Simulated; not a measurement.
# Single-point calculation, with input and output: GaSiNH5Cl3

System: GaSiNH5Cl3.
Method: RKS CAM-B3LYP-d4/def2-mTZVP.

The geometry comes from this level: PBE0-D4/def2-TZVP. Figures and captions count atoms from 1; the log counts them from 0 in places.

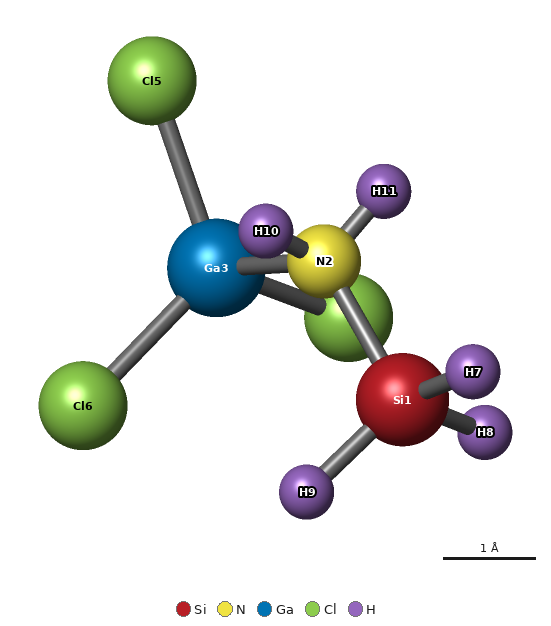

The structure as given in the input (ball-and-stick view, seen at a tilt; atoms are numbered from 1 in the order of the input). Sticks mark near contacts.

## Summary

```csv
quantity,value
outcome,converged
total energy,−99406.6523 eV
mean-field energy,−99406.2660 eV
dispersion energy,−0.3863 eV
SCF solution under orbital rotations,stable
largest force (length of the vector),0.277 eV/Å
dipole moment,6.59 D
hardware,"4 threads of Arm Neoverse V2, 23 GiB of memory available, shared host"
wall time,15 s (CPU time 54 s)
peak memory,1.1 GiB
```

## Input
```yaml
crystal:
  periodic: [false, false, false]
  atoms:
    - {symbol: Si, position_ang: [-0.039632, -1.302275, 1.024800]}
    - {symbol: N, position_ang: [0.677028, -0.212847, -0.222118]}
    - {symbol: Ga, position_ang: [-0.442419, 1.420998, -0.838663]}
    - {symbol: Cl, position_ang: [-2.208099, 0.476555, -1.635360]}
    - {symbol: Cl, position_ang: [0.924062, 2.264975, -2.279747]}
    - {symbol: Cl, position_ang: [-0.683758, 2.513109, 1.003590]}
    - {symbol: H, position_ang: [0.938583, -2.384683, 1.290448]}
    - {symbol: H, position_ang: [-1.285379, -1.837373, 0.445052]}
    - {symbol: H, position_ang: [-0.259795, -0.473686, 2.224578]}
    - {symbol: H, position_ang: [1.557394, 0.191100, 0.091960]}
    - {symbol: H, position_ang: [0.887216, -0.712772, -1.083939]}
basis:
  gaussian: {orbitals: def2-mTZVP}
hamiltonian: {xc: {name: CAM-B3LYP}, dispersion: d4}
accuracy: high
output: {forces: true}
```

Run as:
```bash
dft run in.yaml --threads 4 --pin off --events-out ev --progress --plain --max-ram 11315MiB
```

## Output
```
Functional definition: CAM-B3LYP
  name "CAM-B3LYP"
  cite "Yanai, Tew & Handy, Chem. Phys. Lett. 393, 51 (2004) doi:10.1016/j.cplett.2004.06.011"
  cite "Iikura, Tsuneda, Yanai & Hirao, J. Chem. Phys. 115, 3540 (2001) doi:10.1063/1.1383587"
  cite "Becke, Phys. Rev. A 38, 3098 (1988) doi:10.1103/PhysRevA.38.3098"
  cite "Lee, Yang & Parr, Phys. Rev. B 37, 785 (1988) doi:10.1103/PhysRevB.37.785"
  cite "Vosko, Wilk & Nusair, Can. J. Phys. 58, 1200 (1980) doi:10.1139/p80-159"
  parameter alpha = 0.19
  parameter beta = 0.46
  parameter omega = 0.33/bohr
  parameter ac = 0.81
  # Exact exchange under (alpha + beta erf(omega r))/r, Becke's under what is left of 1/r.
  exchange = (1 - alpha - beta)*b88_x + beta*b88_x_sr(omega) + alpha*exact_x + beta*exact_x_lr(omega)
  correlation = (1 - ac)*vwn5_c + ac*lyp_c
3075 factors; integrals over basis functions are off by at most 1.7e-8 eV
647 factors; integrals over basis functions are off by at most 2.3e-9 eV
mean field evaluation 1: about -99400.9567 eV, gradient 5.5e1 eV
mean field evaluation 2: about -99399.7094 eV, gradient 6.3e1 eV
mean field evaluation 4: about -99406.1100 eV, gradient 1.7e0 eV
mean field evaluation 8: about -99406.2659 eV, gradient 1.1e-1 eV
mean field evaluation 16: about -99406.2660 eV, gradient 1.2e-5 eV
mean field -99406.26598387 eV, -3653.1128949200 hartree, gradient 2.0e-8 eV, S^2 0.000000; 0 other end points of the search recorded, 0 dependent functions left out
the calculation of the forces begins
reference -99406.26600798 eV, -3653.1128958062 hartree; 54, 54 occupied and 104, 104 virtual orbitals, 3075 factors
Total energy: -99406.65229283 eV, -3653.1270915126 hartree
Atom 0 at    -0.039632    -1.302275     1.024800 Å, force    -0.103816    -0.171164     0.190738 eV/Å
Atom 1 at     0.677028    -0.212847    -0.222118 Å, force    -0.102689     0.112785    -0.027633 eV/Å
Atom 2 at    -0.442419     1.420998    -0.838663 Å, force     0.059966    -0.085291     0.031984 eV/Å
Atom 3 at    -2.208099     0.476555    -1.635360 Å, force    -0.100447    -0.043485    -0.054665 eV/Å
Atom 4 at     0.924062     2.264975    -2.279747 Å, force     0.076426     0.048874    -0.081671 eV/Å
Atom 5 at    -0.683758     2.513109     1.003590 Å, force    -0.012828     0.072788     0.096758 eV/Å
Atom 6 at     0.938583    -2.384683     1.290448 Å, force    -0.097225     0.109896    -0.027697 eV/Å
Atom 7 at    -1.285379    -1.837373     0.445052 Å, force     0.131563     0.048018     0.067478 eV/Å
Atom 8 at    -0.259795    -0.473686     2.224578 Å, force     0.023039    -0.095285    -0.120411 eV/Å
Atom 9 at     1.557394     0.191100     0.091960 Å, force     0.072675     0.013920    -0.021295 eV/Å
Atom 10 at     0.887216    -0.712772    -1.083939 Å, force     0.053336    -0.011056    -0.053587 eV/Å
Dipole moment:     0.661695    -1.104611     0.470756 e Å
```

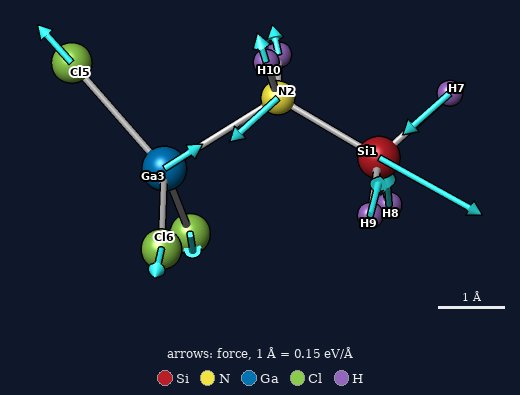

Forces on the atoms as teal arrows (ball-and-stick view, seen on its broad side; atoms are numbered from 1 in the order of the input). The largest act on Si1 (0.28 eV/Å); H8, H9 (0.16 eV/Å); N2 (0.16 eV/Å); H7 (0.15 eV/Å), among others. The geometry is not a stationary point of this energy.

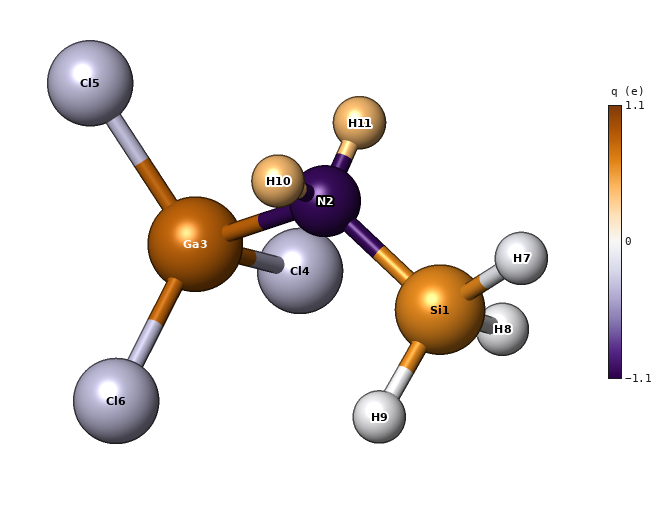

Mulliken charges, as the colour of each atom (ball-and-stick view, seen at a tilt; atoms are numbered from 1 in the order of the input; Mulliken charges depend strongly on the basis). By element: Si +0.63, N −1.04, Ga +0.81, Cl −0.35 to −0.34 and H −0.08 to +0.40 e.
